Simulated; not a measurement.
**LuAlO3 (Pnma): G0W0 under other settings**

A base run on LuAlO3 (Pnma), then changed inputs.

Calculated with an electronic-structure code; G0W0 on LDA, plane waves, PAW.

In doubt: one-shot GW on d or f shells is unsure, so the values of those runs are not to be relied on; masses and optical values from hybrid runs of this build are listed as unsure (step 4), which bears on the screening that GW takes from such a start.

**1. Starting point**

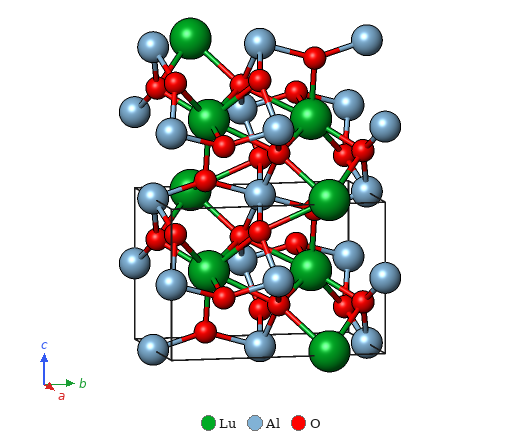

The cell as given, slightly off an axis (lutetium green, aluminium light blue, oxygen red). 1×1×2 cells are drawn. Some periodic images of atoms are drawn too.

The cell and positions are those that the Materials Project relaxed with its own functionals (PBE, PBE+U or r2SCAN), kept fixed. Spin-orbit coupling is left out unless a step names it. The default PAW set here is soft_2. Its files were made with PBE.

**2. The base run: 2×2×2 mesh, 431 empty bands, screening to 96 eV**

G0W0 replaces the xc potential by the self-energy, built once from these orbitals. Only a window of levels is corrected, while the sums run over the empty bands that the input names.

File input.yaml:

```yaml
crystal:
  lattice:
    - [5.361787, 0.0, 0.0]
    - [0.0, 7.36044, 0.0]
    - [0.0, 0.0, 5.119996]
  atoms:
    - { symbol: Lu, position: [0.936424, 0.75, 0.017124] }
    - { symbol: Lu, position: [0.436424, 0.75, 0.482876] }
    - { symbol: Lu, position: [0.563576, 0.25, 0.517124] }
    - { symbol: Lu, position: [0.063576, 0.25, 0.982876] }
    - { symbol: Al, position: [0.5, 0.0, 0.0] }
    - { symbol: Al, position: [0.5, 0.5, 0.0] }
    - { symbol: Al, position: [0.0, 0.0, 0.5] }
    - { symbol: Al, position: [0.0, 0.5, 0.5] }
    - { symbol: O, position: [0.46717, 0.25, 0.102102] }
    - { symbol: O, position: [0.200364, 0.552919, 0.198775] }
    - { symbol: O, position: [0.200364, 0.947081, 0.198775] }
    - { symbol: O, position: [0.700364, 0.947081, 0.301225] }
    - { symbol: O, position: [0.700364, 0.552919, 0.301225] }
    - { symbol: O, position: [0.96717, 0.25, 0.397898] }
    - { symbol: O, position: [0.03283, 0.75, 0.602102] }
    - { symbol: O, position: [0.299636, 0.052919, 0.698775] }
    - { symbol: O, position: [0.299636, 0.447081, 0.698775] }
    - { symbol: O, position: [0.799636, 0.052919, 0.801225] }
    - { symbol: O, position: [0.799636, 0.447081, 0.801225] }
    - { symbol: O, position: [0.53283, 0.75, 0.897898] }
kpoints:
  mp_grid: { grid: [2, 2, 2] }
hamiltonian:
  xc: lda
scf:
  occupations: { method: fixed }
gw:
  n_empty_bands: 431
  ecut_chi: 96
  qp_bands: [v4, c4]
  qp_kpoints: band_edges
  screening: { model: contour_deformation }
```

The run is started by

```console
dft run input.yaml --threads 24 --pin off --max-ram 82944MiB --backend cuda --events-out ev --progress --plain --runs-dir out --devices 1 --max-vram 78GiB
```

Numbers of over 12 decimals in the logs are rounded to 6 here.

Output:

```text
GPUs: using 1 of 1 available (devices: 1).
Engine: dft, aarch64-unknown-linux-gnu
Pseudopotentials: kind: paw
Pseudopotential: Lu, paw, valence charge 25, recommended cutoff 420 eV (normal), Lu.paw
Pseudopotential: Al, paw, valence charge 3, recommended cutoff 420 eV (normal), Al.paw
Pseudopotential: O, paw, valence charge 6, recommended cutoff 420 eV (normal), O.paw
Functional definition: SPW92
  exchange = slater_x
  correlation = pw_c
[...]
Crystal: 20 atoms, lattice volume = 202.061 Å³
Basis set: ecut = 420 eV, 3969 PW (Γ)
Bands: 112, of which v1, the nominal top of the filled ones, is band 92 counted from 1 (91 counted from 0)
Symmetry: 8 space group operations
Space group: Pnma (ITA 62), of the structure as read, at distance tolerance 5.9e-5 Å
k-points: 8
Non-local potential: Lu, projectors of the file, l = 0: 3, l = 1: 2, l = 2: 2, l = 3: 3
Non-local potential: Al, projectors of the file, l = 0: 2, l = 1: 2, l = 2: 1
Non-local potential: O, projectors of the file, l = 0: 2, l = 1: 2, l = 2: 1
PAW form: soft (Blöchl's): semilocal exchange-correlation on the pseudo side does not see the compensation charge
PAW frozen core: Lu, regenerated for the run's functional, and the local potential with it (the file was generated under x = pbe(κ = 0.804, μ = 0.219515), c = pbe(β = 0.066725))
PAW frozen core: Al, regenerated for the run's functional, and the local potential with it (the file was generated under x = pbe(κ = 0.804, μ = 0.219515), c = pbe(β = 0.066725))
PAW frozen core: O, regenerated for the run's functional, and the local potential with it (the file was generated under x = pbe(κ = 0.804, μ = 0.219515), c = pbe(β = 0.066725))
PAW one-centre angular grid: Lu, 590 points (default); XC on 64 Gauss nodes
PAW one-centre angular grid: Al, 110 points (default); XC on 64 Gauss nodes
PAW one-centre angular grid: O, 110 points (default); XC on 64 Gauss nodes
Initial density: superposition of atomic densities (neutral atoms: chi_scale 0, normalization atom), corrected by the library's trained network
Initial wavefunctions: pseudopotential atomic-orbital guess
[...]
Functional: x = slater, c = lda
SCF iter   1: F=—  HF=-66725.527532 eV  |F-HF|=—  |Δ(HF+E_count)|=         —  Δρ=1.91e-2  dr2=6.73e-1  ethr=1.77e-3  ⟨swp⟩=6.0  Hψ=3539  notcnv=0  defer=130
preconditioner: auto → Resta (q_TF=auto, 2.686 Å⁻¹)  ε∞=6.4  [insulator: Δε(μ)=5.439 eV  Ē_g=14.866 eV  n_scr=62 (ndim 8)  ℏωp=34.7 eV  f_vac=0.000  ε∞_Penn≈6.4]
SCF iter   2: F=—  HF=-66725.336685 eV  |F-HF|=—  |Δ(HF+E_count)|=   1.91e-1  Δρ=4.68e-3  dr2=2.15e-2  ethr=3.66e-4  ⟨swp⟩=3.6  Hψ=1772  notcnv=0  defer=140
SCF iter   3: F=—  HF=-66725.331329 eV  |F-HF|=—  |Δ(HF+E_count)|=   5.36e-3  Δρ=2.45e-3  dr2=7.34e-3  ethr=1.17e-5  ⟨swp⟩=2.9  Hψ=1388  notcnv=0  defer=140
SCF iter   4: F=—  HF=-66725.331133 eV  |F-HF|=—  |Δ(HF+E_count)|=   1.96e-4  Δρ=1.02e-3  dr2=1.38e-3  ethr=3.99e-6  ⟨swp⟩=4.0  Hψ=1923  notcnv=0  defer=140
SCF iter   5: F=—  HF=-66725.328979 eV  |F-HF|=—  |Δ(HF+E_count)|=   2.15e-3  Δρ=2.70e-4  dr2=9.21e-5  ethr=7.49e-7  ⟨swp⟩=3.0  Hψ=2234  notcnv=0  defer=140
SCF iter   6: F=—  HF=-66725.328972 eV  |F-HF|=—  |Δ(HF+E_count)|=   7.09e-6  Δρ=8.45e-5  dr2=1.56e-5  ethr=5.01e-8  ⟨swp⟩=2.2  Hψ=1652  notcnv=0  defer=132
SCF iter   7: F=—  HF=-66725.328966 eV  |F-HF|=—  |Δ(HF+E_count)|=   6.21e-6  Δρ=3.32e-5  dr2=1.81e-6  ethr=8.50e-9  ⟨swp⟩=2.6  Hψ=1897  notcnv=0  defer=135
SCF iter   8: F=—  HF=-66725.328966 eV  |F-HF|=—  |Δ(HF+E_count)|=   3.29e-7  Δρ=1.74e-5  dr2=5.35e-7  ethr=9.84e-10  ⟨swp⟩=3.4  Hψ=2099  notcnv=0  defer=135
SCF iter   9: F=-66725.328965 eV  HF=-66725.328965 eV  |F-HF|=4.84e-8  |Δ(HF+E_count)|=   1.48e-7  Δρ=4.82e-6  dr2=5.70e-8  ethr=5.43e-11  ⟨swp⟩=14.0  Hψ=6165  notcnv=0
SCF 1 converged in 9 iterations: F = -66725.328965 eV  dr2 = 5.70e-8
[...]
NSCF: frozen V_eff on 8 k-points
[...]
SCF converged after 9 iterations
[...]
0    96     18.0753   -10.9055    -4.5582   -17.1381  0.8262    19.7727    19.7496  root
     1    89     11.0916   -30.4802     5.0974   -24.4855  0.7843    10.1869    10.1944  root
     1    90     11.0916   -30.4802     5.0974   -24.4855  0.7843    10.1869    10.1944  root
     1    91     11.3895   -31.8301     5.1737   -25.7314  0.7846    10.4568    10.4646  root
     1    92     11.3895   -31.8301     5.1737   -25.7314  0.7846    10.4568    10.4646  root
     1    93     17.7051    -9.5174    -4.6406   -15.7288  0.8328    19.2955    19.2758  root
     1    94     17.7051    -9.5174    -4.6406   -15.7288  0.8328    19.2955    19.2758  root
     1    95     18.3646   -10.1125    -4.6903   -16.4122  0.8310    19.9952    19.9741  root
[...]
7    93     18.3251    -9.9904    -4.6676   -16.2611  0.8282    19.9498    19.9282  root
     7    94     18.3251    -9.9904    -4.6676   -16.2611  0.8282    19.9498    19.9282  root
     7    95     18.3251    -9.9904    -4.6676   -16.2611  0.8282    19.9498    19.9282  root
     7    96     18.3251    -9.9904    -4.6676   -16.2611  0.8282    19.9498    19.9282  root
```

It took 4.5 s on 1 × NVIDIA GB200 (shared by 2 runs) with 24 threads of Arm Neoverse V2, shared host; peak memory 1.6 GiB.

The column dr2 measures how far the density is from self-consistency, as an energy; F and HF (Harris–Foulkes) agree once it is small.

Numbers from this step:

```yaml
bands_summed: 523
rpa_eps_infinity_on_this_mesh_eigenvalues: 3.965, 4.158, 4.168
plane_waves_in_the_screening_matrix: 415
q_points_in_the_mesh: 8
g0w0_gap_on_the_mesh: 7.631 eV
k_of_the_valence_top: 0, 0, 0
k_of_the_conduction_bottom: 0, 0, 0
starting_gap_on_the_mesh: 5.617 eV
z_at_the_valence_top: 0.7867
z_at_the_conduction_bottom: 0.8358
least_direct_g0w0_gap_on_the_computed_points: 7.631 eV
```

The gap on the mesh goes from 5.62 eV to 7.63 eV, a correction of +2.01 eV. Between the two edge states, bare exchange in place of the xc potential would open the gap by 11.01 eV, and correlation takes back 9.00 eV.

**3. Variant: larger pair-density box**

input.yaml: that of step 2 with these lines changed.

```diff
@@ -33,4 +33,4 @@
 gw:
-  n_empty_bands: 431
-  ecut_chi: 96
+  n_empty_bands: 458
+  ecut_chi: 100
   qp_bands: [v4, c4]
@@ -38 +38,2 @@
   screening: { model: contour_deformation }
+  ecutfock_ratio: 2
```

Output:

```text
GPUs: using 1 of 1 available (devices: 1).
[...]
Crystal: 20 atoms, lattice volume = 202.061 Å³
Basis set: ecut = 420 eV, 3969 PW (Γ)
Bands: 112, of which v1, the nominal top of the filled ones, is band 92 counted from 1 (91 counted from 0)
[... 1 set-up line as in the run before ...]
[...]
k-points: 8
[...]
SCF iter   1: F=—  HF=-66725.527532 eV  |F-HF|=—  |Δ(HF+E_count)|=         —  Δρ=1.91e-2  dr2=6.73e-1  ethr=1.77e-3  ⟨swp⟩=6.0  Hψ=3539  notcnv=0  defer=130
[...]
SCF iter   9: F=-66725.328965 eV  HF=-66725.328965 eV  |F-HF|=4.84e-8  |Δ(HF+E_count)|=   1.48e-7  Δρ=4.82e-6  dr2=5.70e-8  ethr=5.43e-11  ⟨swp⟩=14.0  Hψ=6165  notcnv=0
SCF 1 converged in 9 iterations: F = -66725.328965 eV  dr2 = 5.70e-8
[...]
NSCF: frozen V_eff on 8 k-points
[...]
SCF converged after 9 iterations
[...]
0    96     18.0753   -10.9055    -4.5758   -17.1381  0.8261    19.7547    19.7320  root
     1    89     11.0916   -30.4802     5.0833   -24.4855  0.7839    10.1726    10.1803  root
     1    90     11.0916   -30.4802     5.0833   -24.4855  0.7839    10.1726    10.1803  root
     1    91     11.3895   -31.8301     5.1614   -25.7314  0.7843    10.4443    10.4523  root
     1    92     11.3895   -31.8301     5.1614   -25.7314  0.7843    10.4443    10.4523  root
     1    93     17.7051    -9.5174    -4.6564   -15.7288  0.8327    19.2794    19.2601  root
     1    94     17.7051    -9.5174    -4.6564   -15.7288  0.8327    19.2794    19.2601  root
     1    95     18.3646   -10.1125    -4.7085   -16.4122  0.8309    19.9766    19.9559  root
[...]
7    93     18.3251    -9.9904    -4.6827   -16.2611  0.8282    19.9343    19.9130  root
     7    94     18.3251    -9.9904    -4.6827   -16.2611  0.8282    19.9343    19.9130  root
     7    95     18.3251    -9.9904    -4.6827   -16.2611  0.8282    19.9343    19.9130  root
     7    96     18.3251    -9.9904    -4.6827   -16.2611  0.8282    19.9343    19.9130  root
```

The job ended after 6.5 s (1 × NVIDIA GB200 (shared by 2 runs) with 24 threads; peak memory 1.8 GiB; 18 s of CPU time).

The G0W0 gap on the mesh is 7.645 eV.

Against the base:

```tsv
setting	base	variant
empty bands	431	458
screening cutoff (eV)	96	100
ecutfock ratio	-	2
```

```tsv
quantity	variant	base
starting gap on the mesh	5.617	5.617
G0W0 gap on the mesh	7.645	7.631
least direct G0W0 gap on the computed points	7.645	7.631
Z at the valence top	0.786	0.787
Z at the conduction bottom	0.836	0.836
```

**4. Variant: starting point**

This step: G0W0 on Hartree-Fock, plane waves, PAW.

input.yaml: that of step 3 with these lines changed.

```diff
@@ -29,3 +29,3 @@
 hamiltonian:
-  xc: lda
+  xc: hf
 scf:
@@ -38,2 +38 @@
   screening: { model: contour_deformation }
-  ecutfock_ratio: 2
```

Output:

```text
GPUs: using 1 of 1 available (devices: 1).
[...]
davidson cushion auto → on  (no smearing: the cushion is to keep the highest requested band from converging to the state above it; pin scf.eigensolver.cushion to override)
[...]
Crystal: 20 atoms, lattice volume = 202.061 Å³
Basis set: ecut = 420 eV, 3969 PW (Γ)
Bands: 112, of which v1, the nominal top of the filled ones, is band 92 counted from 1 (91 counted from 0)
[... 1 set-up line as in the run before ...]
[...]
k-points: 8
[...]
SCF iter   1: F=—  HF=-67314.469651 eV  |F-HF|=—  |Δ(HF+E_count)|=         —  Δρ=1.53e-2  dr2=3.65e-1  ethr=1.77e-3  ⟨swp⟩=5.2  Hψ=4123  notcnv=0
[...]
SCF iter   2: F=—  HF=-67314.417151 eV  |F-HF|=—  |Δ(HF+E_count)|=   5.25e-2  Δρ=8.42e-3  dr2=1.02e-1  ethr=1.98e-4  ⟨swp⟩=4.8  Hψ=2838  notcnv=0
[...]
SCF iter   3: F=-67314.391134 eV  HF=-67314.389576 eV  |F-HF|=1.56e-3  |Δ(HF+E_count)|=   2.76e-2  Δρ=1.77e-3  dr2=1.86e-3  ethr=9.60e-7  ⟨swp⟩=4.1  Hψ=4931  notcnv=0
SCF 1 stopped early in 3 iterations: F = -67314.391134 eV  dr2 = 1.86e-3
[...]
Exchange kernel: α = 1.0000, full range, Wigner–Seitz truncation, v(0) = 4660.3308 eV·Å³, q-mesh 2×2×2, nearest image of the exchange supercell L = 10.24 Å, pair-density grid 30×40×30, without the augmentation charges, whose exchange is taken in its separable form by FFT convolution over the k-point mesh (sized by the pseudopotential files, 36×50×36 at the most), smooth part of the exact exchange by density-matrix convolution in up to 2.30 GiB of GPU memory as planned if the GPU has room (build and FFT work areas not counted)
Frozen-core exchange: fock
SCF iter   1: F=—  HF=-67295.970285 eV  |F-HF|=—  |Δ(HF+E_count)|=         —  Δρ=2.87e-2  dr2=8.66e-1  ethr=1.01e-5  ⟨swp⟩=6.8  Hψ=4591  notcnv=0
[...]
hybrid outer 1: dexx = +5.202e0 eV, tail = 4.00e-1 eV
[...]
hybrid outer 2: dexx = +1.004e-2 eV, tail = 3.35e-3 eV, Δε = 9.05e-2 eV (about 1.97e-2 eV left of the loop's levels)
[...]
SCF 5 converged in 2 iterations: F = -67296.607072 eV  dr2 = 4.68e-8
[...]
0    96     24.4913    -9.2205    -3.0326    -9.2455  0.9190    21.4980    21.4836  root
     1    89      6.1025   -26.5764     3.0551   -26.5519  0.8935     9.1144     9.1332  root
     1    90      6.1025   -26.5764     3.0551   -26.5519  0.8935     9.1144     9.1332  root
     1    91      6.3785   -26.9708     3.0815   -26.9261  0.8936     9.3965     9.4152  root
     1    92      6.3785   -26.9708     3.0815   -26.9261  0.8936     9.3965     9.4152  root
     1    93     24.0144    -8.0494    -3.0837    -8.0854  0.9214    20.9813    20.9667  root
     1    94     24.0144    -8.0494    -3.0837    -8.0854  0.9214    20.9813    20.9667  root
     1    95     24.7983    -8.6167    -3.1016    -8.6441  0.9206    21.7391    21.7242  root
[...]
7    93     24.7102    -8.3318    -3.0833    -8.3600  0.9201    21.6702    21.6552  root
     7    94     24.7102    -8.3318    -3.0833    -8.3600  0.9201    21.6702    21.6552  root
     7    95     24.7102    -8.3318    -3.0833    -8.3600  0.9201    21.6702    21.6552  root
     7    96     24.7102    -8.3318    -3.0833    -8.3600  0.9201    21.6702    21.6552  root
```

Wall time 31 s (1 × NVIDIA GB200 (shared by 2 runs) with 24 threads); peak memory 2.4 GiB; 86 s of CPU time.

The G0W0 gap on the mesh is 10.723 eV.

Against the base:

```tsv
setting	base	variant
start	LDA	Hartree-Fock
empty bands	431	458
screening cutoff (eV)	96	100
```

```tsv
quantity	variant	base
starting gap on the mesh	16.769	5.617
G0W0 gap on the mesh	10.723	7.631
least direct G0W0 gap on the computed points	10.723	7.631
Z at the valence top	0.894	0.787
Z at the conduction bottom	0.920	0.836
```

**5. Results**

- base: 7.63 eV, 4.5 s
- larger pair-density box: 7.65 eV, 6.5 s
- starting point: 10.72 eV, 31 s

**Reading.** Larger pair-density box: the gap moves by +0.01 eV. The variant differs from the base in empty bands, screening cutoff and ecutfock ratio together, so the change can't be laid to one of them. Starting point: the gap moves by +3.09 eV and the time by a factor of 6.8. The variant differs from the base in start, empty bands and screening cutoff together, so the change can't be laid to one of them. All runs here use a coarse mesh and modest cutoffs; they test settings and are not final values. The 2×2×2 mesh is coarse for this cell (its supercell is 10 Å along the shortest edge). The RPA ε∞ on it, from the LDA start, is 3.96, 4.16 and 4.17; such meshes misread the long-range screening, most where the gap is narrow. The many-body steps are scalar-relativistic: spin-orbit coupling is not in them.

[Paths, hosts, dates, memory and timing lines, banners, echoed tables and standing remarks are left out of the program output.]

[Logs are printed without paths, hosts, clocks, repeated set-up lines and the standing remarks that a program may print on its own settings, such as how far it seeks lower states.]

[Runs of the session that timed out or met a known fault of the program may be left out.]

[Cells called generated may have been cut or substituted from an entry of the Crystallography Open Database or the Materials Project.]

[Hosts, paths, dates, database ids (printed as entryN), source tags and the programs' standing remarks are cut or masked in the printed files.]
